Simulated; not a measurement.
**BH− (quartet): inputs that go wrong at distance B1–H2 = 1.069 Å**

2 inputs are run for BH− (quartet) as typed; the log has to tell whether the result can be used and what must change.

Program: an electronic-structure code, Gaussian basis. Level of theory: the settings change from run to run. These are calculated values, not measurements.

17 further runs of the same task are left out: 11 that didn't finish, 6 set aside as unsound or not needed.

## (1) The system

The geometry derives from a PBE0/def2-TZVPD stationary point (not a proven minimum). One bond is set to the value named and the two fragments are kept rigid.

2 atoms, charge -1, spin multiplicity 4.

Atoms are counted from 1 here; the program's logs count them from 0.

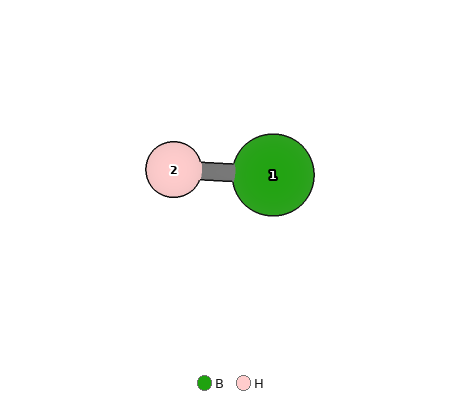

The geometry (boron green, hydrogen pink); atoms are numbered from 1 in the order of the file.

Geometry (Å):

```
B     0.0000    0.0000    0.0000
H     0.0000    0.0000    1.0690
```

## (2) Input 1

in.yaml reads:

```yaml
crystal:
  periodic: [false, false, false]
  atoms:
    - {symbol: B, position_ang: [0.000000, 0.000000, 0.000000]}
    - {symbol: H, position_ang: [0.000000, 0.000000, 1.069000]}
basis:
  gaussian: {orbitals: "6-31++G**", fitting: {mean_field: def2-universal-jkfit}}
total_charge: -1
magnetization: {spin_polarized: false, initial_magnetization: 4}
hamiltonian: {xc: hf}
output: {orbitals: {seedname: orbitals}}
```

Run with:

```
$ dft run in.yaml --threads 1 --pin off --events-out ev --progress --plain --max-ram 2393MiB
```

Log:

```text
Error: a molecule whose nuclei and cores have a total charge of 6 cannot have a net charge of -1 together with 4 unpaired electrons
```

Run time: 0.06 s. Hardware: 1 thread of AMD EPYC, shared host.

Diagnosis: The run was refused. The number of unpaired electrons doesn't fit the electron count. To mend it, make charge and initial_magnetization agree.

## (3) Input 2

in.yaml reads:

```yaml
crystal:
  periodic: [false, false, false]
  atoms:
    - {symbol: B, position_ang: [0.000000, 0.000000, 0.000000]}
    - {symbol: H, position_ang: [0.000000, 0.000000, 1.069000]}
basis:
  gaussian: {orbitals: aug-cc-pVTZ}
total_charge: -1
magnetization: {spin_polarized: false, initial_magnetization: 3}
correlation: {method: ccsdtq, electrons: all}
scf: {lower_state_search: off}
output: {forces: true}
```

The command is unchanged.

Log:

```text
Functional definition: HF
  name "HF"
  cite "Fock, Z. Phys. 61, 126 (1930) doi:10.1007/BF01340294"
  parent pbe
  exchange = exact_x
  correlation = 0
these checks for a lower state are left out or cut short: starts, cluster_reference, orbital_swaps, neighbouring_geometries, increment
739 factors; integrals over basis functions are off by at most 2.4e-7 eV
mean field evaluation 1: about -673.5742 eV, gradient 2.1e1 eV
mean field evaluation 2: about -673.7990 eV, gradient 2.0e1 eV
mean field evaluation 4: about -682.6725 eV, gradient 5.2e0 eV
mean field evaluation 8: about -681.7575 eV, gradient 7.4e0 eV
mean field evaluation 16: about -683.1749 eV, gradient 1.0e-4 eV
mean field -683.17485467 eV, -25.1062128364 hartree, gradient 4.1e-6 eV, S^2 3.750000; 0 other end points of the search recorded, 0 dependent functions left out
reference -683.17485467 eV, -25.1062128364 hartree; 5, 2 occupied and 64, 67 virtual orbitals, 739 factors
```

It took 99 s on 1 thread of AMD EPYC, shared host.

**Diagnosis.** The run was cut at its time limit. The job is too large for the time given. Cure: a smaller basis or space, or a lower level; a longer limit helps only where the log shows it near its end.

## (4) Summary

```
input                       level                  ended                                                            cause    time
    1                HF/6-31++G**                refused  the number of unpaired electrons doesn't fit the electron count  0.06 s
    2  CCSDTQ on ROHF/aug-cc-pVTZ  cut at its time limit                          the job is too large for the time given    99 s
```

1 refused, 1 cut at its time limit.
